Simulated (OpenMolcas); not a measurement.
Pa⁴⁺: multiconfigurational calculation

System: Pa⁴⁺, among 6 point charges of −0.75 e at 2.66 Å, tetragonal octahedron (D4h), axial distortion 0.96, whose field is part of the energies.
Method: state-averaged SS-CASPT2, IPEA shift 0.25, imaginary shift 0.1 hartree, closed shells 6s 6p correlated, active space 1 electron in the shell 5f, basis ANO-RCC-VDZP, DKH2 scalar Hamiltonian, spin-orbit coupling by RASSI with atomic mean-field integrals (OpenMolcas).

## Log (extracts)
```
--- CASPT2 ---
Orbital specifications:
      -----------------------

      Symmetry species                           1   2
                                                ag  au
      Frozen orbitals                           20  19
      Inactive orbitals                          1   3
      Active orbitals                            0   7
      Secondary orbitals                        21  13
      Deleted orbitals                           0   0
      Number of basis functions                 42  42
Type of calculation                        SS-CASPT2
      Fock operator                              state-specific
      IPEA shift                                 0.25
      Real shift                                 0.00
      Imaginary shift                            0.10
      The input orbitals will be transformed to quasi-canonical
Reference energy:      -27179.0596654162
      E2 (Non-variational):      -0.1517491788
      Shift correction:          -0.0001524838
      E2 (Variational):          -0.1519016627
      Total energy:          -27179.2115670789
      Residual norm:              0.0000000812
      Reference weight:           0.95568
      Contributions to the CASPT2 correlation energy
      Active & Virtual Only:          0.0000000000
      One Inactive Excited:          -0.0319829344
      Two Inactive Excited:          -0.1197662444
Reference energy:      -27179.0577850952
      E2 (Non-variational):      -0.1516706137
      Shift correction:          -0.0001524623
      E2 (Variational):          -0.1518230761
      Total energy:          -27179.2096081713
      Residual norm:              0.0000000865
      Reference weight:           0.95570
      Contributions to the CASPT2 correlation energy
      Active & Virtual Only:          0.0000000000
      One Inactive Excited:          -0.0318739842
      Two Inactive Excited:          -0.1197966295
::    CASPT2 Root  1     Total energy: -27179.21156708
::    CASPT2 Root  2     Total energy: -27179.20960817
::    CASPT2 Root  3     Total energy: -27179.21063029
::    CASPT2 Root  4     Total energy: -27179.21063028
::    CASPT2 Root  5     Total energy: -27179.20839024
::    CASPT2 Root  6     Total energy: -27179.20839019
::    CASPT2 Root  7     Total energy: -27179.20639040
```

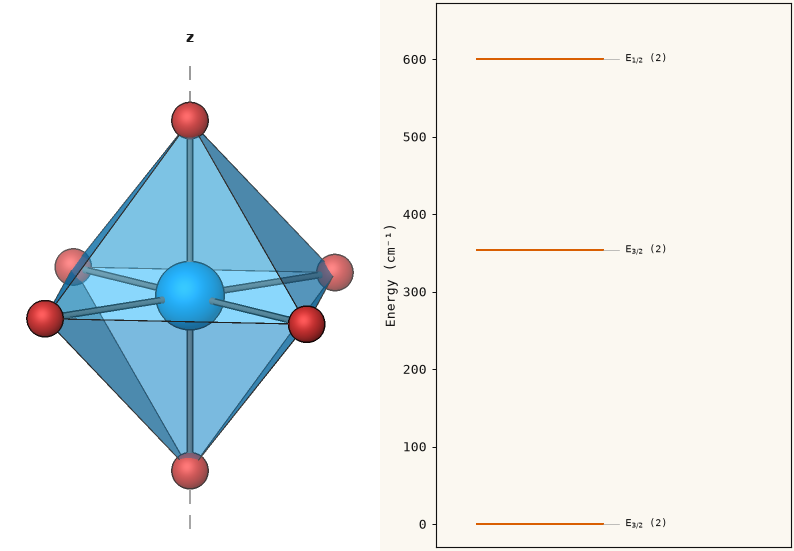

Fig. 1: Pa⁴⁺ (5f) among 6 point charges of −0.75 e at 2.66 Å, arranged as: tetragonal octahedron (D4h), axial distortion 0.96, with its levels. Labels give the representation in O, Td, D4 or D3 as the site allows (double group for half-integer spin) where it could be assigned and, in brackets, the degeneracy; spin-free states, where drawn, share the zero of the spin-orbit levels. The ground level is E₃/₂, a Kramers doublet, 100 % from states of spin multiplicity 2, effective J = 2.50, with |mJ| = 3/2 the largest share (56 %). Its principal g values are 0.44, 1.87 and 1.87, easy-plane. The next level lies at 354 cm⁻¹ (E₃/₂). The lowest J multiplet spreads over 600 cm⁻¹.

## Input file
```
&GATEWAY
Coord
1

Pa 0.0 0.0 0.0
Basis=ANO-RCC-VDZP
Group=XYZ
NoMove
AngMom=0.0 0.0 0.0
AMFI
XField
3 Angstrom 0
2.660000 0.000000 0.000000 -0.750000
0.000000 2.660000 0.000000 -0.750000
0.000000 0.000000 2.553600 -0.750000
&SEWARD
&RASSCF
FileOrb=start.orb
Symmetry=2
Spin=2
nActEl=1 0 0
Inactive=21 22
Ras2=0 7
CIRoot=7 7 1
SDav=7
CIMx=300
Iter=120 100
PrWF=0.3
OrbListing=Nothing
MaxOrb=0
>>> COPY $Project.JobIph JOB001
&RASSI
NrOfJobIphs=1 7
1 2 3 4 5 6 7
IphNames
JOB001
EJob
SpinOrbit
DIPRint=1.0
SOCoupling=1000.0
Subsets=2
Property=9
'ANGMOM' 1 'ANGMOM' 2 'ANGMOM' 3 'MLTPL  1' 1 'MLTPL  1' 2 'MLTPL  1' 3
'AMFI' 1 'AMFI' 2 'AMFI' 3
SOProperty=3
'ANGMOM' 1 'ANGMOM' 2 'ANGMOM' 3
>>> COPY JOB001 $Project.JobIph
&CASPT2
Multistate=7 1 2 3 4 5 6 7
NoMult
Frozen=20 19
IPEA=0.25
Imaginary=0.1
MaxIter=60
WThr=0.0 0.3 0.05
PrWF=0.5
NoMix
```

The file start.orb holds starting orbitals from an earlier step. A driver script formed the levels outside the program, from RASSI's spin-orbit matrix and the CASPT2 energies (for multi-state variants, the effective Hamiltonian), averaged over the components of each term or state. The log and the time are those of the CASPT2 step.

Run as:
```bash
OMP_NUM_THREADS=1 MOLCAS_MEM=2252 MOLCAS_PROJECT=a pymolcas a.inp > a.log  # once for each step of the input, in one work folder
```

## Results in brief

```
                                 quantity                      value
                                  outcome                  converged
      energy of the lowest spin-free term       −27179.21157 hartree
    energy of the lowest spin-orbit level       −27179.22752 hartree
                CASPT2 correlation energy            −0.1519 hartree
largest spread among components of a term                   0.0 cm⁻¹
                  lowest reference weight                      0.955
                                 hardware  1 CPU thread, shared host
                                wall time                      1.4 s
```

## Notes

Limits: point charges have no covalency.
